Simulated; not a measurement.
**S_O (0) in a 72-atom cell of AlPO4 (P3_121)**

Aim: the structure, spin and electronic states of S_O in AlPO4 (P3_121) with charge 0. The model is a cell of 72 host atoms with 1 O taken out and 1 S put in.

Method: plane-wave PAW DFT, PBEsol; relaxation and single points of a defect supercell.

## (1) The starting structure

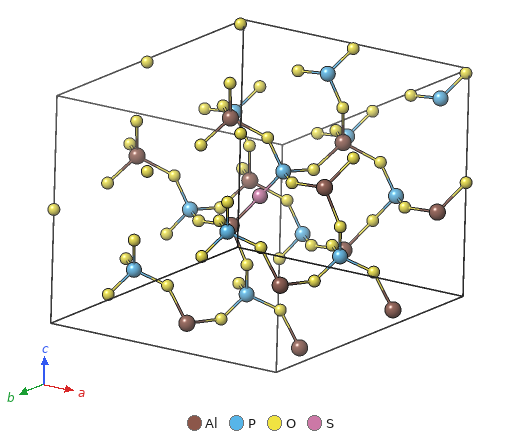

The starting structure, seen from a free direction (aluminium brown, phosphorus blue, oxygen yellow, sulfur pink). Bonds to atoms that aren't drawn are left out. Some periodic images of atoms are drawn too.

The cell holds 72 atoms: 12 Al, 12 P, 47 O and 1 S. Its edges and angles: a = 9.958 Å, b = 9.958 Å, c = 11.022 Å, α = 90.0°, β = 90.0°, γ = 120.0°. It derives from AlPO4 (space group P3_121). Nearest the centre at fractional (0.293, 0.421, 0.450): S8 at 0.00 Å, P6 at 1.54 Å, Al19 at 1.75 Å, O10 at 2.48 Å, O13 at 2.50 Å, O18 at 2.53 Å, O31 at 2.81 Å, O16 at 2.85 Å.

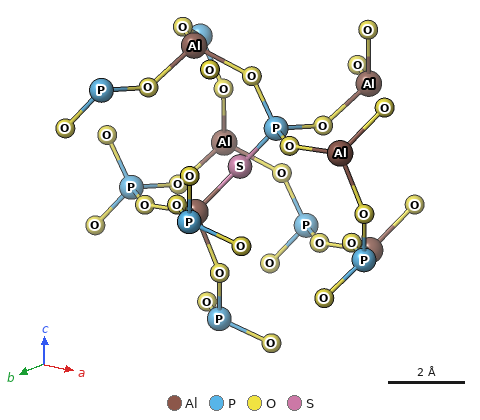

The atoms within 5 Å of the centre. Bonds to atoms that aren't drawn are left out.

The host's dielectric constants go in as inputs: (2.41, 2.41, 2.45) for the electrons alone, 4.71 with the ions, from a response run on this crystal (DFPT, PBEsol) at that run's own cell.

The cell's shortest repeat is 10.0 Å.

## (2) Relaxing the atoms, PBEsol

Each atom starts 0.05 Å or so off its site in a random direction. Forces are taken at one point at (¼, ¼, ¼).

File q0.relax/input.yaml:

```yaml
crystal:
  lattice:
    - [9.957685, 6.0e-08, 0.0]
    - [-4.97884255, 8.62360814, 0.0]
    - [0.0, 0.0, 11.02217119]
  atoms:
    - { symbol: Al, position: [0.23358586, 0.0, 0.33333333] }
    - { symbol: Al, position: [0.0, 0.23358586, 0.66666667] }
    - { symbol: Al, position: [0.26641414, 0.26641414, 0.0] }
    - { symbol: P, position: [0.23366027, 0.0, 0.83333333] }
    - { symbol: P, position: [0.0, 0.23366027, 0.16666667] }
    - { symbol: P, position: [0.26633973, 0.26633973, 0.5] }
    - { symbol: O, position: [0.12864731, 0.20722959, 0.11620082] }
    - { symbol: S, position: [0.29277041, 0.42141772, 0.44953416] }
    - { symbol: O, position: [0.07858228, 0.37135269, 0.78286749] }
    - { symbol: O, position: [0.42141772, 0.29277041, 0.55046584] }
    - { symbol: O, position: [0.37135269, 0.07858228, 0.21713251] }
    - { symbol: O, position: [0.20722959, 0.12864731, 0.88379918] }
    - { symbol: O, position: [0.20768201, 0.14553231, 0.3975139] }
    - { symbol: O, position: [0.35446769, 0.0621497, 0.73084723] }
    - { symbol: O, position: [0.4378503, 0.29231799, 0.06418056] }
    - { symbol: O, position: [0.0621497, 0.35446769, 0.26915277] }
    - { symbol: O, position: [0.29231799, 0.4378503, 0.93581944] }
    - { symbol: O, position: [0.14553231, 0.20768201, 0.6024861] }
    - { symbol: Al, position: [0.23358586, 0.5, 0.33333333] }
    - { symbol: Al, position: [0.0, 0.73358586, 0.66666667] }
    - { symbol: Al, position: [0.26641414, 0.76641414, 0.0] }
    - { symbol: P, position: [0.23366027, 0.5, 0.83333333] }
    - { symbol: P, position: [0.0, 0.73366027, 0.16666667] }
    - { symbol: P, position: [0.26633973, 0.76633973, 0.5] }
    - { symbol: O, position: [0.12864731, 0.70722959, 0.11620082] }
    - { symbol: O, position: [0.29277041, 0.92141772, 0.44953416] }
    - { symbol: O, position: [0.07858228, 0.87135269, 0.78286749] }
    - { symbol: O, position: [0.42141772, 0.79277041, 0.55046584] }
    - { symbol: O, position: [0.37135269, 0.57858228, 0.21713251] }
    - { symbol: O, position: [0.20722959, 0.62864731, 0.88379918] }
    - { symbol: O, position: [0.20768201, 0.64553231, 0.3975139] }
    - { symbol: O, position: [0.35446769, 0.5621497, 0.73084723] }
    - { symbol: O, position: [0.4378503, 0.79231799, 0.06418056] }
    - { symbol: O, position: [0.0621497, 0.85446769, 0.26915277] }
    - { symbol: O, position: [0.29231799, 0.9378503, 0.93581944] }
    - { symbol: O, position: [0.14553231, 0.70768201, 0.6024861] }
    - { symbol: Al, position: [0.73358586, 0.0, 0.33333333] }
    - { symbol: Al, position: [0.5, 0.23358586, 0.66666667] }
    - { symbol: Al, position: [0.76641414, 0.26641414, 0.0] }
    - { symbol: P, position: [0.73366027, 0.0, 0.83333333] }
    - { symbol: P, position: [0.5, 0.23366027, 0.16666667] }
    - { symbol: P, position: [0.76633973, 0.26633973, 0.5] }
    - { symbol: O, position: [0.62864731, 0.20722959, 0.11620082] }
    - { symbol: O, position: [0.79277041, 0.42141772, 0.44953416] }
    - { symbol: O, position: [0.57858228, 0.37135269, 0.78286749] }
    - { symbol: O, position: [0.92141772, 0.29277041, 0.55046584] }
    - { symbol: O, position: [0.87135269, 0.07858228, 0.21713251] }
    - { symbol: O, position: [0.70722959, 0.12864731, 0.88379918] }
    - { symbol: O, position: [0.70768201, 0.14553231, 0.3975139] }
    - { symbol: O, position: [0.85446769, 0.0621497, 0.73084723] }
    - { symbol: O, position: [0.9378503, 0.29231799, 0.06418056] }
    - { symbol: O, position: [0.5621497, 0.35446769, 0.26915277] }
    - { symbol: O, position: [0.79231799, 0.4378503, 0.93581944] }
    - { symbol: O, position: [0.64553231, 0.20768201, 0.6024861] }
    - { symbol: Al, position: [0.73358586, 0.5, 0.33333333] }
    - { symbol: Al, position: [0.5, 0.73358586, 0.66666667] }
    - { symbol: Al, position: [0.76641414, 0.76641414, 0.0] }
    - { symbol: P, position: [0.73366027, 0.5, 0.83333333] }
    - { symbol: P, position: [0.5, 0.73366027, 0.16666667] }
    - { symbol: P, position: [0.76633973, 0.76633973, 0.5] }
    - { symbol: O, position: [0.62864731, 0.70722959, 0.11620082] }
    - { symbol: O, position: [0.79277041, 0.92141772, 0.44953416] }
    - { symbol: O, position: [0.57858228, 0.87135269, 0.78286749] }
    - { symbol: O, position: [0.92141772, 0.79277041, 0.55046584] }
    - { symbol: O, position: [0.87135269, 0.57858228, 0.21713251] }
    - { symbol: O, position: [0.70722959, 0.62864731, 0.88379918] }
    - { symbol: O, position: [0.70768201, 0.64553231, 0.3975139] }
    - { symbol: O, position: [0.85446769, 0.5621497, 0.73084723] }
    - { symbol: O, position: [0.9378503, 0.79231799, 0.06418056] }
    - { symbol: O, position: [0.5621497, 0.85446769, 0.26915277] }
    - { symbol: O, position: [0.79231799, 0.9378503, 0.93581944] }
    - { symbol: O, position: [0.64553231, 0.70768201, 0.6024861] }
  host:
    repeats: [2, 2, 1]
    atoms:
      - { symbol: Al, position: [0.46717172, 0.0, 0.33333333] }
      - { symbol: Al, position: [0.0, 0.46717172, 0.66666667] }
      # ... 16 more atoms of the perfect host
basis:
  ecutwfc: 420
  xc_grid: 2
hamiltonian:
  xc: pbesol
kpoints:
  mp_grid: { grid: [1, 1, 1], shift: [0.25, 0.25, 0.25] }
scf:
  occupations: { method: fixed }
  max_iter: 60
output:
  forces: true
  charged_corrections:
    epsilon: [2.41, 2.41, 2.45]
    static_epsilon: 4.71
    defect_position: [0.29277, 0.421418, 0.449534]
relax:
  f_tol: 0.02
  max_steps: 80
  random_displacement: { amplitude: 0.05, seed: 3027 }
checkpoint:
  write: "../q0.relax.run"
  compress: false
  write_wavefunctions: true
  write_every: 100000
```

Launch:

```console
$ dft run input.yaml --threads 4 --pin off --max-ram 7536MiB --backend cpu --events-out ev --progress --plain --runs-dir out
```

Numbers of over 12 decimals in the logs are rounded to 6 here.

Output:

```text
[... repeated set-up lines and file paths are left out, and long positions are rounded to six places ...]
Engine: dft, aarch64-unknown-linux-gnu
Pseudopotentials: kind: paw
Pseudopotential: Al, paw, valence charge 3, recommended cutoff 420 eV (normal), Al.paw
Pseudopotential: P, paw, valence charge 5, recommended cutoff 420 eV (normal), P.paw
Pseudopotential: O, paw, valence charge 6, recommended cutoff 420 eV (normal), O.paw
Pseudopotential: S, paw, valence charge 6, recommended cutoff 420 eV (normal), S.paw
Functional definition: PBEsol
  exchange = pbesol_x
  correlation = pbesol_c
Crystal: 72 atoms, lattice volume = 946.487 Å³
Basis set: ecut = 420 eV, 18493 PW (Γ), exchange–correlation on 144×144×150 points (8 copies of the dense FFT grid, shifted against one another)
Bands: 264, of which v1, the nominal top of the filled ones, is band 192 counted from 1 (191 counted from 0)
Symmetry: 1 space group operations
k-points: 1
Non-local potential: Al, projectors of the file, l = 0: 2, l = 1: 2, l = 2: 1
Non-local potential: P, projectors of the file, l = 0: 2, l = 1: 2, l = 2: 2
Non-local potential: O, projectors of the file, l = 0: 2, l = 1: 2, l = 2: 1
Non-local potential: S, projectors of the file, l = 0: 2, l = 1: 2, l = 2: 2
PAW form: soft (Blöchl's): semilocal exchange-correlation on the pseudo side does not see the compensation charge
PAW frozen core: Al, regenerated for the run's functional, and the local potential with it (the file was generated under x = pbe(κ = 0.804, μ = 0.219515), c = pbe(β = 0.066725))
PAW frozen core: P, regenerated for the run's functional, and the local potential with it (the file was generated under x = pbe(κ = 0.804, μ = 0.219515), c = pbe(β = 0.066725))
PAW frozen core: O, regenerated for the run's functional, and the local potential with it (the file was generated under x = pbe(κ = 0.804, μ = 0.219515), c = pbe(β = 0.066725))
PAW frozen core: S, regenerated for the run's functional, and the local potential with it (the file was generated under x = pbe(κ = 0.804, μ = 0.219515), c = pbe(β = 0.066725))
PAW one-centre angular grid: Al, 110 points (default); XC on 64 Gauss nodes
PAW one-centre angular grid: P, 110 points (default); XC on 64 Gauss nodes
PAW one-centre angular grid: O, 110 points (default); XC on 64 Gauss nodes
PAW one-centre angular grid: S, 110 points (default); XC on 64 Gauss nodes
Initial density: superposition of atomic densities (neutral atoms: chi_scale 0, normalization atom), corrected by the library's trained network
Initial wavefunctions: pseudopotential atomic-orbital guess
Functional: x = pbesol(κ = 0.804, μ = 0.123457), c = pbesol(β = 0.046)
SCF iter   1: F=—  HF=-42478.619787 eV  |F-HF|=—  |Δ(HF+E_count)|=         —  Δρ=1.10e-2  dr2=1.01e0  ethr=1.77e-3  ⟨swp⟩=7.0  Hψ=966  notcnv=0  defer=69
preconditioner: auto → Resta (q_TF=auto, 2.347 Å⁻¹)  ε∞=3.0  [insulator: Δε(μ)=5.404 eV  Ē_g=16.597 eV  n_scr=212 (ndim 8)  ℏωp=23.7 eV  f_vac=0.124  ε∞_Penn≈3.0]
SCF iter   2: F=—  HF=-42478.317592 eV  |F-HF|=—  |Δ(HF+E_count)|=   3.02e-1  Δρ=1.92e-3  dr2=6.98e-2  ethr=2.63e-4  ⟨swp⟩=4.0  Hψ=431  notcnv=0  defer=69
SCF iter   3: F=—  HF=-42478.303545 eV  |F-HF|=—  |Δ(HF+E_count)|=   1.40e-2  Δρ=9.91e-4  dr2=1.94e-2  ethr=1.82e-5  ⟨swp⟩=6.0  Hψ=355  notcnv=0  defer=70
SCF iter   4: F=—  HF=-42478.299364 eV  |F-HF|=—  |Δ(HF+E_count)|=   4.18e-3  Δρ=3.47e-4  dr2=1.37e-3  ethr=5.04e-6  ⟨swp⟩=6.0  Hψ=496  notcnv=0  defer=70
SCF iter   5: F=—  HF=-42478.298247 eV  |F-HF|=—  |Δ(HF+E_count)|=   1.12e-3  Δρ=2.34e-4  dr2=4.17e-4  ethr=3.57e-7  ⟨swp⟩=4.0  Hψ=460  notcnv=0  defer=70
SCF iter   6: F=—  HF=-42478.298193 eV  |F-HF|=—  |Δ(HF+E_count)|=   5.39e-5  Δρ=5.36e-5  dr2=2.57e-5  ethr=1.09e-7  ⟨swp⟩=3.0  Hψ=388  notcnv=0  defer=70
SCF iter   7: F=-42478.298212 eV  HF=-42478.298212 eV  |F-HF|=2.75e-7  |Δ(HF+E_count)|=   1.88e-5  Δρ=1.92e-5  dr2=2.98e-6  ethr=2.60e-9  ⟨swp⟩=6.0  Hψ=845  notcnv=0
SCF 1 converged in 7 iterations: F = -42478.298212 eV  dr2 = 2.98e-6
  greatest PAW one-centre occupation: 0.922 electrons in one spin orbital (limit 2), on the S atom at site 7 (counted from 0), in its partial waves of l = 0
relax step   1: F+E_penalty+E_count = -42478.29821204 eV  Δ(F+E_penalty+E_count) = +0.000e0 eV  max|allowed force component| = 2.547e1 eV/Å  Δτ_max = 0.0000 Å  (7 SCF iters, dr2 threshold 1.00e-5 eV, accepted)
[... the SCF cycles and remarks between the steps are left out from here to the last step ...]
relax step   2: F+E_penalty+E_count = -42485.54992987 eV  Δ(F+E_penalty+E_count) = -7.252e0 eV  max|allowed force component| = 6.391e0 eV/Å  Δτ_max = 0.1948 Å  (7 SCF iters, dr2 threshold 1.00e-4 eV, accepted)
relax step   3: F+E_penalty+E_count = -42487.76881475 eV  Δ(F+E_penalty+E_count) = -2.219e0 eV  max|allowed force component| = 1.732e0 eV/Å  Δτ_max = 0.1948 Å  (6 SCF iters, dr2 threshold 1.00e-4 eV, accepted)
relax step   4: F+E_penalty+E_count = -42488.44689732 eV  Δ(F+E_penalty+E_count) = -6.781e-1 eV  max|allowed force component| = 5.349e-1 eV/Å  Δτ_max = 0.2000 Å  (6 SCF iters, dr2 threshold 1.00e-4 eV, accepted)
relax step   5: F+E_penalty+E_count = -42488.56504997 eV  Δ(F+E_penalty+E_count) = -1.182e-1 eV  max|allowed force component| = 1.078e0 eV/Å  Δτ_max = 0.2000 Å  (7 SCF iters, dr2 threshold 2.10e-5 eV, accepted)
relax step   6: F+E_penalty+E_count = -42488.58883136 eV  Δ(F+E_penalty+E_count) = -2.378e-2 eV  max|allowed force component| = 4.681e-1 eV/Å  Δτ_max = 0.0395 Å  (5 SCF iters, dr2 threshold 1.00e-4 eV, accepted)
relax step   7: F+E_penalty+E_count = -42488.59790276 eV  Δ(F+E_penalty+E_count) = -9.071e-3 eV  max|allowed force component| = 3.921e-2 eV/Å  Δτ_max = 0.0256 Å  (4 SCF iters, dr2 threshold 4.14e-5 eV, accepted)
relax step   8: F+E_penalty+E_count = -42488.59790778 eV  Δ(F+E_penalty+E_count) = -5.028e-6 eV  max|allowed force component| = 4.017e-2 eV/Å  Δτ_max = 0.0000 Å  (4 SCF iters, accepted)
SCF iter   1: F=—  HF=-42488.600845 eV  |F-HF|=—  |Δ(HF+E_count)|=         —  Δρ=8.91e-4  dr2=4.17e-3  ethr=1.49e-5  ⟨swp⟩=6.0  Hψ=528  notcnv=0  defer=70
SCF iter   2: F=—  HF=-42488.599934 eV  |F-HF|=—  |Δ(HF+E_count)|=   9.12e-4  Δρ=4.79e-4  dr2=1.21e-3  ethr=1.09e-6  ⟨swp⟩=2.0  Hψ=274  notcnv=0  defer=70
SCF iter   3: F=—  HF=-42488.599648 eV  |F-HF|=—  |Δ(HF+E_count)|=   2.86e-4  Δρ=1.14e-4  dr2=8.83e-5  ethr=3.16e-7  ⟨swp⟩=3.0  Hψ=343  notcnv=0  defer=70
SCF iter   4: F=—  HF=-42488.598283 eV  |F-HF|=—  |Δ(HF+E_count)|=   1.36e-3  Δρ=3.42e-5  dr2=7.71e-6  ethr=2.30e-8  ⟨swp⟩=3.0  Hψ=383  notcnv=0  defer=69
SCF iter   5: F=—  HF=-42488.598285 eV  |F-HF|=—  |Δ(HF+E_count)|=   2.13e-6  Δρ=8.52e-6  dr2=7.64e-7  ethr=2.01e-9  ⟨swp⟩=4.0  Hψ=516  notcnv=0  defer=69
SCF iter   6: F=—  HF=-42488.598286 eV  |F-HF|=—  |Δ(HF+E_count)|=   4.30e-7  Δρ=3.76e-6  dr2=1.27e-7  ethr=2.60e-11  ⟨swp⟩=6.0  Hψ=859  notcnv=0
SCF iter   7: F=-42488.598286 eV  HF=-42488.598286 eV  |F-HF|=2.15e-9  |Δ(HF+E_count)|=   7.39e-8  Δρ=1.97e-6  dr2=3.04e-8  ethr=2.60e-11  ⟨swp⟩=5.0  Hψ=787  notcnv=0
SCF 9 converged in 7 iterations: F = -42488.598286 eV  dr2 = 3.04e-8
relax step   9: F+E_penalty+E_count = -42488.59828586 eV  Δ(F+E_penalty+E_count) = -3.781e-4 eV  max|allowed force component| = 1.702e-2 eV/Å  Δτ_max = 0.0165 Å  (7 SCF iters, accepted)
NSCF: frozen V_eff on 1 k-points
the band table was solved once a step of the walk had ended and its energy, with any forces and stress, was formed, with the checks that follow a solve (1432 applications of the Hamiltonian). They found nothing against the state; [...]
SCF converged after 7 iterations
Free energy (F): -42488.598286 eV
Harris-Foulkes:  -42488.598286 eV  (|F-HF|=2.15e-9)
Internal energy: -42488.598286 eV  (E = F + TS)
E sigma→0 (E₀):  -42488.598286 eV
Fermi energy:    3.314353 eV
--- Per-component energies (eV) ---
  E_band       = -1805.244878
  E_kinetic    = 9705.879168
  E_local      = -24473.061683  (includes V_loc(G=0)·N_el)
  E_nonlocal   = 2792.537554
  E_hartree    = 8818.954303
  E_xc         = -4757.731664
  E_vxc        = -5600.106368  (∫ρ·V_xc dr)
  E_paw        = -19893.222815  (= ΣΔE_a)
  E_vpaw       = -1868.528223  (= ΣTr[D̂ρ^β])
  E_aug_tail   = 0.118816  (compensation charges beyond the density's cutoff)
  E_ewald      = -14684.575266
  E_core_change = 2.503302  (= ΣΔE_core)
  E_smearing   = -0.000000  (= −TS)
  E_closure    = -0.000000  (closes the sum)
  Σ components = -42488.598286   (vs F -42488.598286, Δ=0.00e0)
--- Forces (eV/Å), atoms counted from 1 ---
  atom   1  Al    -0.00030419    -0.00317376    -0.00225927
  atom   2  Al    -0.00452959    -0.00445731     0.00633644
  [... 3 atoms left out ...]
  atom   6  P      0.00884146    -0.01064443     0.00221067
  [... 1 atom left out ...]
  atom   8  S      0.00033832     0.01701767     0.00614233
  [... 1 atom left out ...]
  atom  10  O     -0.00719473     0.00151369    -0.00557113
  [... 2 atoms left out ...]
  atom  13  O     -0.00210995     0.00101848    -0.00073589
  [... 2 atoms left out ...]
  atom  16  O      0.00131668     0.00129643     0.00259798
  [... 1 atom left out ...]
  atom  18  O      0.00294449    -0.00024364    -0.00620871
  atom  19  Al    -0.00426359    -0.00190479    -0.00077196
  [... 9 atoms left out ...]
  atom  29  O      0.00116667    -0.00011541     0.00170444
  [... 1 atom left out ...]
  atom  31  O     -0.00453977    -0.00220827    -0.00272935
  atom  32  O     -0.00130306     0.00136634    -0.00266450
  [... 40 atoms left out ...]
  max |Σ_I F_I| component: 2.30e-5 eV/Å
--- Band table (eV) ---
  k-point 0: bands = ["-17.9624", "-17.9142", "-17.8920", "-17.8653", [... 256 left out ...] "13.4806", "13.5400", "13.6222", "13.6404"]
--- Relaxed structure (9 steps of the walk, 9 accepted, 0 SCFs on fresh bases) ---
  F+E_penalty+E_count = -42488.59828586 eV   max|allowed force component| = 1.702e-2 eV/Å
  atoms:
    - { symbol: Al, position: [0.227657, -0.001090, 0.330565] }
    - { symbol: Al, position: [0.005005, 0.235219, 0.665734] }
    [... 3 atoms left out ...]
    - { symbol: P, position: [0.267937, 0.248794, 0.505452] }
    [... 1 atom left out ...]
    - { symbol: S, position: [0.359894, 0.474360, 0.463516] }
    [... 1 atom left out ...]
    - { symbol: O, position: [0.409533, 0.241722, 0.551475] }
    [... 2 atoms left out ...]
    - { symbol: O, position: [0.196795, 0.142691, 0.394441] }
    [... 2 atoms left out ...]
    - { symbol: O, position: [0.056254, 0.349270, 0.269115] }
    [... 1 atom left out ...]
    - { symbol: O, position: [0.145179, 0.196559, 0.606335] }
    - { symbol: Al, position: [0.223929, 0.510865, 0.321000] }
    [... 9 atoms left out ...]
    - { symbol: O, position: [0.352337, 0.586511, 0.198249] }
    [... 1 atom left out ...]
    - { symbol: O, position: [0.197709, 0.653974, 0.390583] }
    - { symbol: O, position: [0.361845, 0.571642, 0.736307] }
    [... 40 atoms left out ...]
```

It took 92 s on 4 threads of Arm Neoverse V1, shared host; peak memory 1.7 GiB; 5.8 min of CPU time.

Relaxation path:

```
step  energy less that of the first step (eV)  largest force component (eV/Å)
   1                                   0.0000                         25.4736
   2                                  -7.2517                          6.3910
   3                                  -9.4706                          1.7317
   4                                 -10.1487                          0.5349
   5                                 -10.2668                          1.0775
   6                                 -10.2906                          0.4681
   7                                 -10.2997                          0.0392
   8                                 -10.2997                          0.0402
   9                                 -10.3001                          0.0170
```

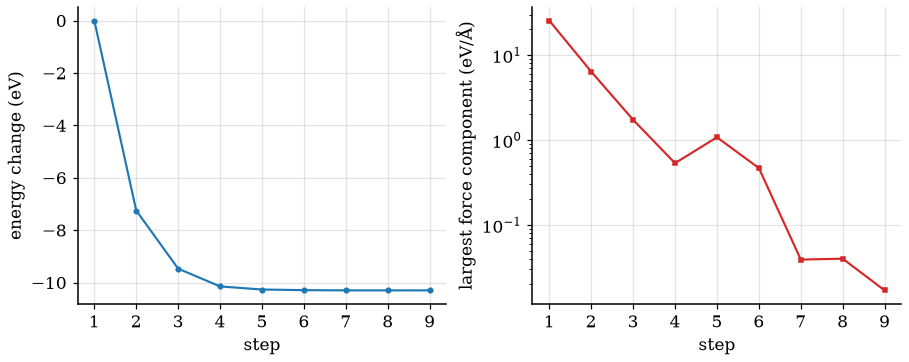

Energy and largest force along the relaxation.

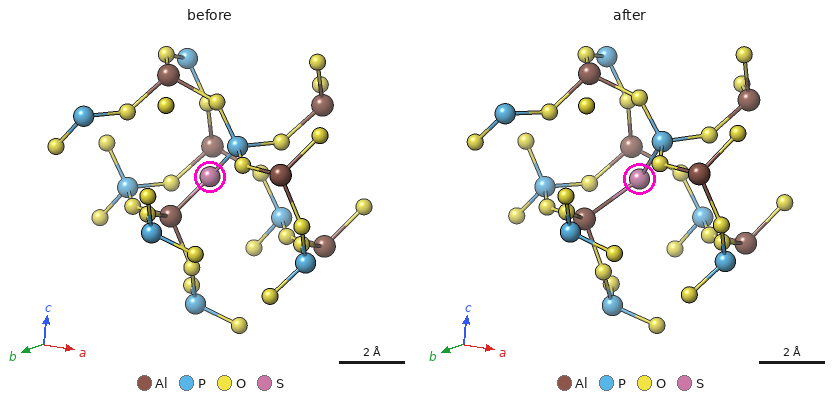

Before and after: the atoms that start within 5 Å of the centre. S8, which moves most, is ringed if it is among them. Bonds to atoms that aren't drawn are left out.

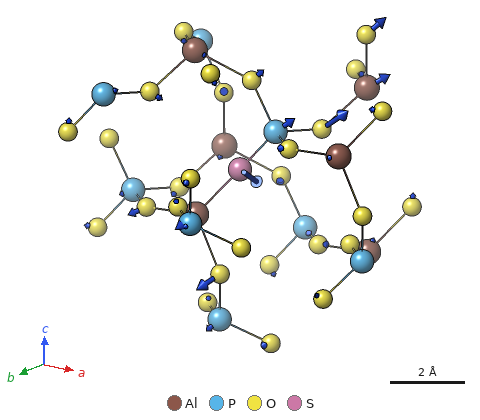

Displacements in the relaxation from the typed sites near the centre, exaggerated, the mean shift taken out; the longest in the cell stands for 0.63 Å. Bonds to atoms that aren't drawn are left out.

The atoms that moved most (Å, from the sites as typed, ahead of the random displacement, the mean shift of all atoms taken out):

| atom | dx | dy | dz | length |
| --- | --- | --- | --- | --- |
| S8 | 0.410 | 0.456 | 0.160 | 0.634 |
| O10 | 0.141 | -0.440 | 0.017 | 0.463 |
| O29 | -0.224 | 0.068 | -0.202 | 0.309 |
| O14 | 0.158 | -0.111 | 0.170 | 0.257 |
| O35 | -0.166 | -0.005 | 0.174 | 0.241 |
| Al38 | 0.148 | -0.161 | 0.077 | 0.232 |
| Al19 | -0.145 | 0.094 | -0.130 | 0.216 |
| P6 | 0.108 | -0.151 | 0.066 | 0.197 |

The largest force component ends at 0.0170 eV/Å, within the tolerance of 0.02 eV/Å. The energy fell by 10.30 eV, counted from the randomly displaced start.

Neighbours of S8 at the end:

```
atom  distance (Å)
  P6         2.010
Al19         2.219
 O10         2.774
 O13         2.960
 O18         2.964
 O31         3.056
 O28         3.074
 O72         3.119
Al56         3.138
 O29         3.144
 O32         3.156
 O67         3.157
```

(Continued in part 2 of 2.)

[Logs are printed without paths, hosts, clocks, repeated set-up lines and the standing remarks that a program may print on its own settings, such as how far it seeks lower states.]

[Hosts, paths, dates, database ids (printed as entryN), source tags and the programs' standing remarks are cut or masked in the printed files.]

[A defect's name tells the site on which it was built; relaxed atoms can leave that site.]

[For some hosts the program warned that the k-mesh of the response run may be too coarse for force constants and the static dielectric constant; such warnings are not shown here.]
